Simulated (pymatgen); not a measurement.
# Reading strain from powder lines: KSO₂F

KSO₂F in the monoclinic space group P2₁, with a = 4.718 Å, b = 5.879 Å, c = 7.191 Å and β = 107.1° (computed by DFT). Kinematic patterns for Co Kα radiation (1.7903 Å), computed for this cell and for copies with all axes scaled by −2.0 % and +2.0 %.

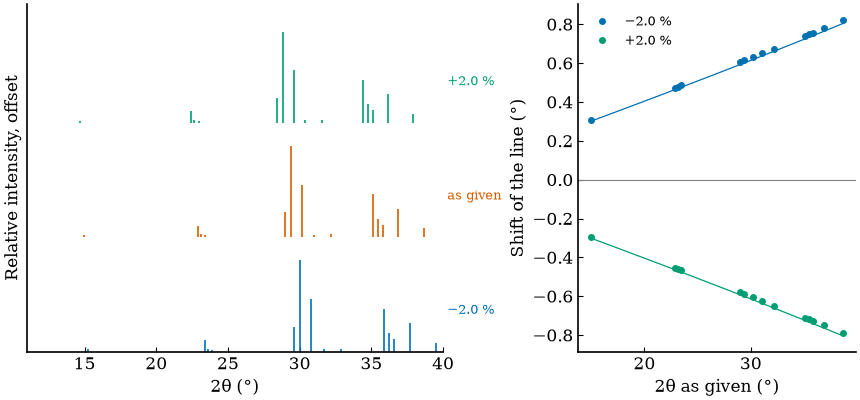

When every axis shrinks by 2.0 %, (001) at 14.96° moves by 0.31° and (021) at 38.68° by 0.82°. Differentiating Bragg's law gives Δ(2θ) = −2 tan θ · Δd/d (the curves on the right), so the same strain shifts lines at high angles most. That's why lattice constants are best taken from them. The run says nothing on whether this crystal structure is the stable one.

Wall times of the underlying runs (pymatgen, X-ray powder pattern, KSO2F): 3 runs, 1.3 s each, on 1 thread of Arm Neoverse V2, shared host.
